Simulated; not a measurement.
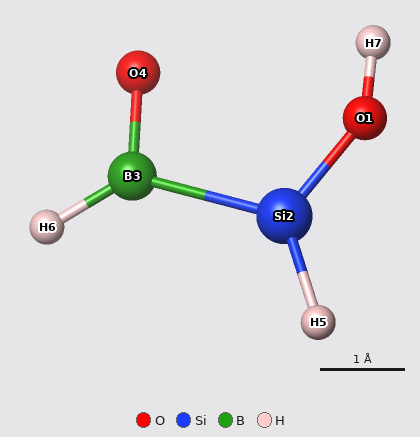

Figure 1. The input geometry (ball-and-stick view, seen at a tilt; atoms are numbered from 1 in the order of the input). Bond lengths as drawn: B–H 1.19 Å, B–O 1.34 Å, B–Si 2.04 Å, H–O 0.97 Å, H–Si 1.49 Å and O–Si 1.53 Å.

# Run report: BSiH3O2, geometry relaxation

BSiH3O2, computed with RKS PBE-D4/def2-SVP.

Figures and captions count atoms from 1; the log counts them from 0 in places.

Input:
```yaml
crystal:
  periodic: [false, false, false]
  atoms:
    - {symbol: O, position_ang: [-0.255592, -1.882243, -0.360294]}
    - {symbol: Si, position_ang: [-0.840374, -0.488795, -0.604897]}
    - {symbol: B, position_ang: [0.322601, 0.917750, 0.306472]}
    - {symbol: O, position_ang: [1.336497, 0.289166, 0.912318]}
    - {symbol: H, position_ang: [-2.082895, -0.268207, -1.403291]}
    - {symbol: H, position_ang: [0.235549, 2.106979, 0.369959]}
    - {symbol: H, position_ang: [0.453669, -2.384418, 0.070600]}
basis:
  gaussian: {orbitals: def2-SVP}
hamiltonian: {xc: pbe, dispersion: d4}
relax: {f_tol: 0.03, max_steps: 250}
```

Run as:
```bash
dft run in.yaml --threads 2 --pin off --events-out ev --progress --plain --max-ram 4352MiB
```

Output:
```
Functional definition: PBE
  name "PBE"
  cite "Perdew, Burke & Ernzerhof, Phys. Rev. Lett. 77, 3865 (1996) doi:10.1103/PhysRevLett.77.3865"
  parent pbe
  parameter kappa = 0.804
  parameter beta = 0.06672455060314922
  exchange = pbe_x(kappa = kappa, mu = beta*pi^2/3)
  correlation = pbe_c(beta = beta)
810 factors; their error is unknown
mean field evaluation 1: about -12667.5631 eV, gradient 7.9e1 eV
mean field evaluation 2: about -12410.2712 eV, gradient 2.2e2 eV
mean field evaluation 4: about -12679.4485 eV, gradient 2.1e1 eV
mean field evaluation 8: about -12680.4198 eV, gradient 3.2e-1 eV
mean field evaluation 16: about -12680.3736 eV, gradient 7.9e-4 eV
mean field -12680.37364423 eV, -465.9951363596 hartree, gradient 5.4e-5 eV, S^2 0.000000; 1 other end points of the search recorded, 0 dependent functions left out
the calculation of the forces begins
reference -12680.37367661 eV, -465.9951375494 hartree; 19, 19 occupied and 56, 56 virtual orbitals, 810 factors
relax step   1: F+E_penalty+E_count = -12680.50078795 eV  Δ(F+E_penalty+E_count) = +0.000e0 eV  max|allowed force component| = 5.063e0 eV/Å  Δτ_max = 0.0000 Å  (43 SCF iters, accepted)
these checks for a lower state are left out or cut short: starts, cluster_reference, orbital_swaps, neighbouring_geometries, increment
810 factors; their error is unknown
mean field evaluation 32: about -12680.9754 eV, gradient 2.7e-5 eV
mean field -12680.97538372 eV, -466.0172498779 hartree, gradient 2.7e-5 eV, S^2 0.000000; 0 other end points of the search recorded, 0 dependent functions left out
[... from here on the field's lines of each further geometry are left out, up to the last ...]
relax step   2: F+E_penalty+E_count = -12681.10251102 eV  Δ(F+E_penalty+E_count) = -6.017e-1 eV  max|allowed force component| = 2.770e0 eV/Å  Δτ_max = 0.1446 Å  (35 SCF iters, accepted)
relax step   3: F+E_penalty+E_count = -12681.41393257 eV  Δ(F+E_penalty+E_count) = -3.114e-1 eV  max|allowed force component| = 9.099e-1 eV/Å  Δτ_max = 0.1950 Å  (36 SCF iters, accepted)
relax step   4: F+E_penalty+E_count = -12681.53323604 eV  Δ(F+E_penalty+E_count) = -1.193e-1 eV  max|allowed force component| = 7.488e-1 eV/Å  Δτ_max = 0.1539 Å  (36 SCF iters, accepted)
relax step   5: F+E_penalty+E_count = -12681.65393261 eV  Δ(F+E_penalty+E_count) = -1.207e-1 eV  max|allowed force component| = 8.184e-1 eV/Å  Δτ_max = 0.1962 Å  (36 SCF iters, accepted)
relax step   6: F+E_penalty+E_count = -12681.70420532 eV  Δ(F+E_penalty+E_count) = -5.027e-2 eV  max|allowed force component| = 1.356e0 eV/Å  Δτ_max = 0.1946 Å  (36 SCF iters, accepted)
relax step   7: F+E_penalty+E_count = -12681.77346340 eV  Δ(F+E_penalty+E_count) = -6.926e-2 eV  max|allowed force component| = 8.626e-1 eV/Å  Δτ_max = 0.1342 Å  (30 SCF iters, accepted)
relax step   8: F+E_penalty+E_count = -12681.78153398 eV  Δ(F+E_penalty+E_count) = -8.071e-3 eV  max|allowed force component| = 1.210e0 eV/Å  Δτ_max = 0.1760 Å  (34 SCF iters, accepted)
relax step   9: F+E_penalty+E_count = -12681.83324998 eV  Δ(F+E_penalty+E_count) = -5.172e-2 eV  max|allowed force component| = 9.660e-1 eV/Å  Δτ_max = 0.0858 Å  (30 SCF iters, accepted)
relax step  10: F+E_penalty+E_count = -12681.84929422 eV  Δ(F+E_penalty+E_count) = -1.604e-2 eV  max|allowed force component| = 6.437e-1 eV/Å  Δτ_max = 0.0615 Å  (31 SCF iters, accepted)
relax step  11: F+E_penalty+E_count = -12681.85502453 eV  Δ(F+E_penalty+E_count) = -5.730e-3 eV  max|allowed force component| = 2.960e-1 eV/Å  Δτ_max = 0.0281 Å  (29 SCF iters, accepted)
relax step  12: F+E_penalty+E_count = -12681.85871560 eV  Δ(F+E_penalty+E_count) = -3.691e-3 eV  max|allowed force component| = 5.067e-2 eV/Å  Δτ_max = 0.0470 Å  (29 SCF iters, accepted)
relax step  13: F+E_penalty+E_count = -12681.85891825 eV  Δ(F+E_penalty+E_count) = -2.027e-4 eV  max|allowed force component| = 5.853e-2 eV/Å  Δτ_max = 0.0140 Å  (30 SCF iters, accepted)
relax step  14: F+E_penalty+E_count = -12681.85926302 eV  Δ(F+E_penalty+E_count) = -3.448e-4 eV  max|allowed force component| = 6.181e-2 eV/Å  Δτ_max = 0.0157 Å  (30 SCF iters, accepted)
relax step  15: F+E_penalty+E_count = -12681.85924334 eV  Δ(F+E_penalty+E_count) = +1.968e-5 eV  max|allowed force component| = 7.964e-2 eV/Å  Δτ_max = 0.0072 Å  (30 SCF iters, rejected (line search))
the calculation of the forces begins
reference -12681.72829890 eV, -466.0449190005 hartree; 19, 19 occupied and 56, 56 virtual orbitals, 810 factors
relax step  16: F+E_penalty+E_count = -12681.85948148 eV  Δ(F+E_penalty+E_count) = -2.185e-4 eV  max|allowed force component| = 6.329e-3 eV/Å  Δτ_max = 0.0035 Å  (24 SCF iters, accepted)
```

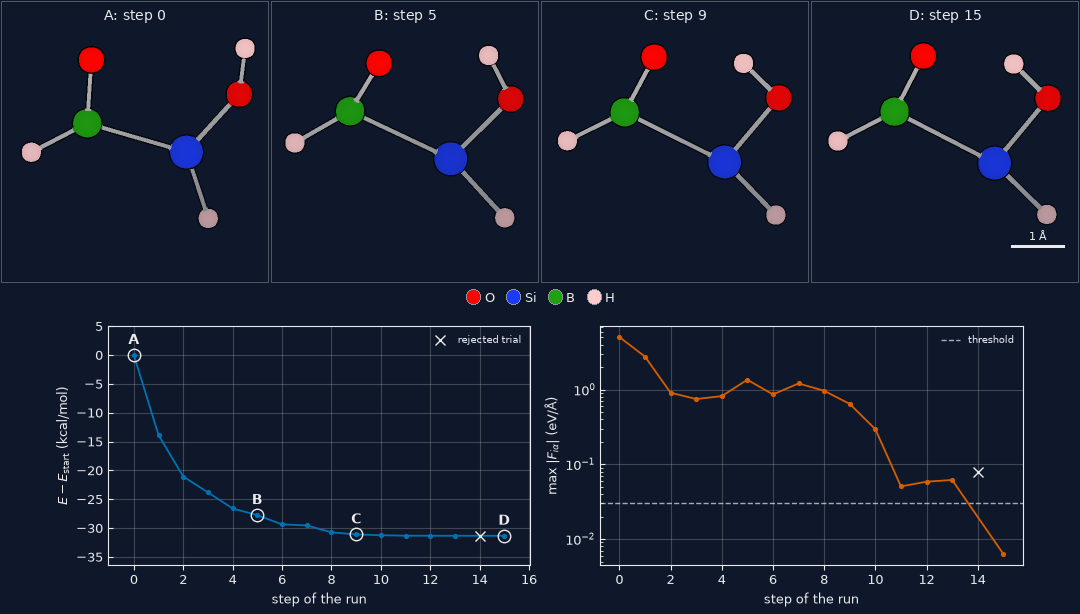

Figure 2. Frames of the relaxation (ball-and-stick view, seen at a tilt) above the curves, on which the letters mark them (the first geometry is step 0 here and step 1 in the log).

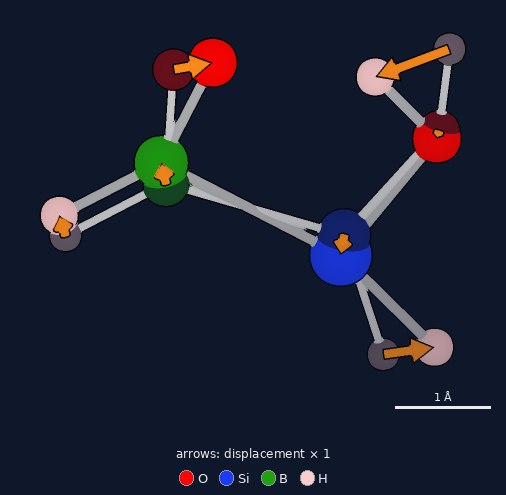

Figure 3. Start (faint) and end (solid) with the displacements as orange arrows, at true length (ball-and-stick view, seen at a tilt). The two geometries are laid on each other by the best rigid fit. Over 15 geometry steps the energy falls by 31.3 kcal/mol. The largest force component goes from 5.1 to 0.0063 eV/Å. The line search rejected the trial step at point 14 (counted from 0) and went back. The largest move after the best rigid fit is that of H7, 0.84 Å. By element the largest moves are H 0.84 Å, O 0.42 Å, B 0.25 Å, Si 0.23 Å. Among the contacts that change: Si2–B3 2.040 → 2.271 Å, O1–Si2 1.531 → 1.652 Å, B3–O4 1.338 → 1.263 Å, O1–H7 0.970 → 1.014 Å. Among the angles that change: Si2–O1–H7 145.2° → 101.4°, B3–Si2–H5 127.7° → 163.4°, O4–B3–H6 119.9° → 142.2°. (Atoms are counted from 1 in the order of the input.)

```
810 factors; their error is unknown
mean field -12681.72826763 eV, -466.0449178511 hartree, gradient 9.7e-6 eV, S^2 0.000000; 1 other end points of the search recorded, 0 dependent functions left out
the calculation of the forces begins
reference -12681.72829890 eV, -466.0449190005 hartree; 19, 19 occupied and 56, 56 virtual orbitals, 810 factors
Total energy: -12681.85951276 eV, -466.0497410208 hartree
Atom 0 at    -0.318584    -1.829613    -0.369507 Å, force     0.001814     0.002501     0.000086 eV/Å
Atom 1 at    -1.008544    -0.365520    -0.701071 Å, force     0.001174     0.002363     0.001065 eV/Å
Atom 2 at     0.533550     0.862895     0.425330 Å, force    -0.004059    -0.006329    -0.000522 eV/Å
Atom 3 at     1.247208    -0.103719     0.813271 Å, force     0.001212    -0.001182     0.000481 eV/Å
Atom 4 at    -2.216968    -0.793229    -1.537880 Å, force    -0.000152    -0.001000     0.000173 eV/Å
Atom 5 at     0.448896     2.071063     0.475770 Å, force     0.000859     0.003227    -0.001073 eV/Å
Atom 6 at     0.483897    -1.551645     0.184955 Å, force    -0.000847     0.000421    -0.000210 eV/Å
Dipole moment:    -0.428271     0.177909    -0.268025 e Å
```

Trajectory as extended XYZ (Å, eV, eV/Å), 16 frames, from step=1 to step=16:
```
7
Properties=species:S:1:pos:R:3:forces:R:3 step=1 energy=-12680.50079
O    -0.2556   -1.8822   -0.3603    0.4373  -4.5648  -0.1631
Si   -0.8404   -0.4888   -0.6049    0.0899   5.0635   0.5762
B     0.3226    0.9177    0.3065    2.8867  -1.2505   1.7800
O     1.3365    0.2892    0.9123   -2.0976   0.3507  -1.3475
H    -2.0829   -0.2682   -1.4033   -0.6278  -1.0123  -0.5215
H     0.2355    2.1070    0.3700   -0.7661   0.8320  -0.4217
H     0.4537   -2.3844    0.0706    0.0775   0.5814   0.0976
7
Properties=species:S:1:pos:R:3:forces:R:3 step=2 energy=-12681.10251
O    -0.2842   -1.8696   -0.3731   -0.1728  -2.7698  -0.3852
Si   -0.8123   -0.4061   -0.5781   -0.3644   2.6144   0.0061
B     0.3846    0.9614    0.3499    1.9216  -0.5349   1.2399
O     1.3232    0.2294    0.9029   -1.4019   0.6012  -0.8781
H    -2.0963   -0.4104   -1.4255    0.0733  -0.5761  -0.0046
H     0.2346    2.1734    0.3733   -0.3027   0.1110  -0.1961
H     0.4198   -2.3878    0.0415    0.2468   0.5541   0.2179
7
Properties=species:S:1:pos:R:3:forces:R:3 step=3 energy=-12681.41393
O    -0.3582   -1.8807   -0.4200   -0.3456  -0.7700  -0.3141
Si   -0.7963   -0.3159   -0.5663   -0.6595  -0.2050  -0.4225
B     0.4652    1.0145    0.4184   -0.0468   0.9099  -0.0319
O     1.3188    0.2176    0.8923    0.4116  -0.5105   0.2581
H    -2.0707   -0.6038   -1.4271    0.2492   0.1880   0.1769
H     0.2481    2.2267    0.3866    0.0296  -0.1695   0.0399
H     0.3626   -2.3682    0.0070    0.3615   0.5570   0.2936
7
Properties=species:S:1:pos:R:3:forces:R:3 step=4 energy=-12681.53324
O    -0.3444   -1.8588   -0.4294   -0.3370  -0.7488  -0.2673
Si   -0.8233   -0.3058   -0.6479   -0.3510  -0.1627  -0.3119
B     0.4962    1.0092    0.4105    0.1058   0.2334   0.2057
O     1.2293    0.1234    0.9422   -0.0025   0.0675  -0.0135
H    -2.1467   -0.6748   -1.4006    0.2560   0.2110   0.1964
H     0.3267    2.2288    0.3916    0.0905  -0.2587  -0.0078
H     0.4317   -2.2318    0.0244    0.2383   0.6584   0.1984
7
Properties=species:S:1:pos:R:3:forces:R:3 step=5 energy=-12681.65393
O    -0.3416   -1.8624   -0.4454    0.5322  -0.5311   0.2608
Si   -0.8455   -0.3099   -0.7488   -0.2007  -0.4013   0.0059
B     0.5102    0.9879    0.4426    0.3570  -0.3655   0.0979
O     1.1692    0.0405    0.9716   -0.2830   0.5440  -0.1400
H    -2.2222   -0.7217   -1.3746    0.3221   0.1986   0.1286
H     0.3975    2.2082    0.3833    0.0381  -0.2631   0.0810
H     0.5019   -2.0525    0.0621   -0.7656   0.8184  -0.4342
7
Properties=species:S:1:pos:R:3:forces:R:3 step=6 energy=-12681.70421
O    -0.3281   -1.8584   -0.4656    1.0671  -0.0293   0.6891
Si   -0.8968   -0.3183   -0.7736    0.0118  -0.5809  -0.0060
B     0.5665    0.9423    0.4151   -0.0496  -0.4559   0.6254
O     1.1279   -0.0125    1.0366   -0.1877   0.5901  -0.5653
H    -2.2716   -0.7557   -1.3773    0.3176   0.1908   0.1038
H     0.4290    2.1559    0.3757    0.1970  -0.1869  -0.0565
H     0.5425   -1.8631    0.0799   -1.3562   0.4722  -0.7905
7
Properties=species:S:1:pos:R:3:forces:R:3 step=7 energy=-12681.77346
O    -0.3203   -1.9164   -0.4385    0.3687  -0.0160   0.2354
Si   -0.8791   -0.3930   -0.7225   -0.8626   0.5384  -0.4968
B     0.5351    0.9211    0.4260   -0.2294  -0.2820  -0.0520
O     1.1735   -0.0220    0.9694    0.1689  -0.1227  -0.0011
H    -2.2593   -0.6915   -1.4212    0.4910  -0.0193   0.2299
H     0.4128    2.1266    0.3843    0.0671   0.0415   0.0049
H     0.5067   -1.7345    0.0933   -0.0037  -0.1399   0.0797
7
Properties=species:S:1:pos:R:3:forces:R:3 step=8 energy=-12681.78153
O    -0.3036   -1.8403   -0.3996    0.1562   0.0679   0.2397
Si   -0.9550   -0.3566   -0.7484    0.0143  -0.2001   0.3439
B     0.4825    0.8495    0.4647    1.2096  -0.7265  -0.0777
O     1.2932   -0.0722    0.8504   -1.1906   0.7395  -0.3148
H    -2.2502   -0.7262   -1.4943    0.1990  -0.0494  -0.0137
H     0.4125    2.0589    0.4138   -0.0925   0.0456   0.2284
H     0.4900   -1.6229    0.2042   -0.2960   0.1229  -0.4057
7
Properties=species:S:1:pos:R:3:forces:R:3 step=9 energy=-12681.83325
O    -0.3194   -1.8400   -0.3842   -0.0336  -0.0156  -0.1342
Si   -0.9580   -0.3533   -0.7243   -0.0771  -0.1243   0.0299
B     0.5102    0.8727    0.4150    0.7316  -0.9409   0.4637
O     1.2166   -0.0981    0.8793   -0.7284   0.9660  -0.5476
H    -2.2277   -0.7684   -1.4818    0.0716   0.0627   0.0168
H     0.4439    2.0858    0.4408    0.0060  -0.0408   0.0139
H     0.5039   -1.6083    0.1460    0.0299   0.0929   0.1575
7
Properties=species:S:1:pos:R:3:forces:R:3 step=10 energy=-12681.84929
O    -0.3135   -1.8442   -0.3785    0.1700   0.1814   0.0606
Si   -0.9892   -0.3727   -0.7119    0.0787   0.0376   0.0834
B     0.5208    0.8674    0.4222    0.3514  -0.6437   0.1946
O     1.2189   -0.1155    0.8448   -0.3756   0.6241  -0.2719
H    -2.2232   -0.7758   -1.5090   -0.0729  -0.0392  -0.0604
H     0.4557    2.0814    0.4567    0.0125  -0.0850   0.0148
H     0.4999   -1.5505    0.1666   -0.1642  -0.0753  -0.0212
7
Properties=species:S:1:pos:R:3:forces:R:3 step=11 energy=-12681.85503
O    -0.2930   -1.8330   -0.3940   -0.0486   0.0654   0.0789
Si   -0.9961   -0.3704   -0.7017    0.0119   0.0038  -0.0024
B     0.5222    0.8557    0.4188    0.1194  -0.2660   0.1196
O     1.2197   -0.1186    0.8412   -0.1452   0.2960  -0.1148
H    -2.2271   -0.7750   -1.5122    0.0043  -0.0257  -0.0330
H     0.4538    2.0674    0.4516    0.0305  -0.0297   0.0151
H     0.4899   -1.5359    0.1873    0.0276  -0.0438  -0.0633
7
Properties=species:S:1:pos:R:3:forces:R:3 step=12 energy=-12681.85872
O    -0.3187   -1.8311   -0.3612    0.0480  -0.0304   0.0014
Si   -1.0006   -0.3676   -0.6987   -0.0345   0.0388  -0.0059
B     0.5194    0.8565    0.4165    0.0507   0.0010   0.0085
O     1.2437   -0.1058    0.8028   -0.0049  -0.0101   0.0076
H    -2.2110   -0.7821   -1.5363   -0.0080  -0.0060  -0.0023
H     0.4482    2.0650    0.4794   -0.0220   0.0187  -0.0083
H     0.4884   -1.5447    0.1882   -0.0294  -0.0120  -0.0011
7
Properties=species:S:1:pos:R:3:forces:R:3 step=13 energy=-12681.85892
O    -0.3171   -1.8276   -0.3643    0.0539  -0.0328   0.0186
Si   -1.0073   -0.3679   -0.7016   -0.0585   0.0347  -0.0291
B     0.5260    0.8578    0.4207    0.0550  -0.0166   0.0223
O     1.2449   -0.1079    0.8075   -0.0332   0.0229  -0.0136
H    -2.2186   -0.7930   -1.5406    0.0405   0.0146   0.0301
H     0.4542    2.0669    0.4810   -0.0218  -0.0019  -0.0126
H     0.4873   -1.5381    0.1882   -0.0359  -0.0208  -0.0158
7
Properties=species:S:1:pos:R:3:forces:R:3 step=14 energy=-12681.85926
O    -0.3195   -1.8309   -0.3690    0.0407  -0.0324   0.0178
Si   -1.0078   -0.3679   -0.7011   -0.0536   0.0618  -0.0272
B     0.5356    0.8642    0.4274   -0.0299  -0.0035  -0.0254
O     1.2492   -0.1020    0.8138    0.0197  -0.0324   0.0130
H    -2.2195   -0.7918   -1.5399    0.0307  -0.0019   0.0211
H     0.4475    2.0716    0.4751    0.0023   0.0157   0.0037
H     0.4839   -1.5529    0.1845   -0.0101  -0.0073  -0.0030
7
Properties=species:S:1:pos:R:3:forces:R:3 step=15 energy=-12681.85924 accepted=F
O    -0.3173   -1.8273   -0.3701   -0.0366   0.0523  -0.0190
Si   -1.0129   -0.3631   -0.7024    0.0796  -0.0743   0.0439
B     0.5345    0.8615    0.4264    0.0118   0.0067   0.0116
O     1.2477   -0.1050    0.8156   -0.0178   0.0156  -0.0123
H    -2.2177   -0.7962   -1.5382   -0.0227  -0.0055  -0.0149
H     0.4501    2.0700    0.4746    0.0018  -0.0051   0.0000
H     0.4850   -1.5497    0.1850   -0.0161   0.0103  -0.0092
7
Properties=species:S:1:pos:R:3:forces:R:3 step=16 energy=-12681.85948
O    -0.3186   -1.8296   -0.3695    0.0018   0.0025   0.0001
Si   -1.0085   -0.3655   -0.7011    0.0012   0.0024   0.0011
B     0.5335    0.8629    0.4253   -0.0041  -0.0063  -0.0005
O     1.2472   -0.1037    0.8133    0.0012  -0.0012   0.0005
H    -2.2170   -0.7932   -1.5379   -0.0002  -0.0010   0.0002
H     0.4489    2.0711    0.4758    0.0009   0.0032  -0.0011
H     0.4839   -1.5516    0.1850   -0.0008   0.0004  -0.0002
```

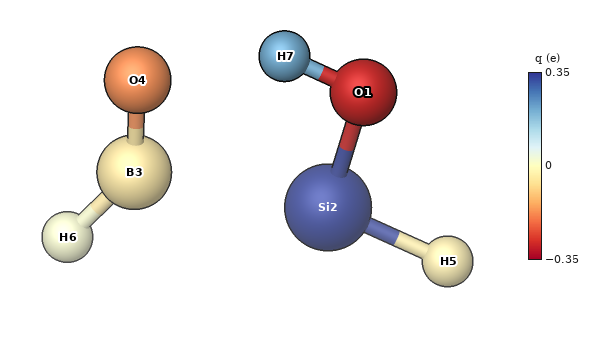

Figure 4. Mulliken charges, as the colour of each atom (ball-and-stick view, seen at an oblique angle; atoms are numbered from 1 in the order of the input). By element: O −0.29 to −0.17, Si +0.33, B −0.05 and H −0.04 to +0.21 e.

Results in brief:

```tsv
quantity	value
outcome	converged
total energy	−12681.8595 eV
mean-field energy	−12681.7283 eV
dispersion energy	−0.1312 eV
SCF solution under orbital rotations	stable
largest force (length of the vector) at the end	0.008 eV/Å
dipole moment	2.57 D
hardware	2 threads of Arm Neoverse V2, 23 GiB of memory available, shared host
wall time	18 s (CPU time 34 s)
peak memory	0.14 GiB
```
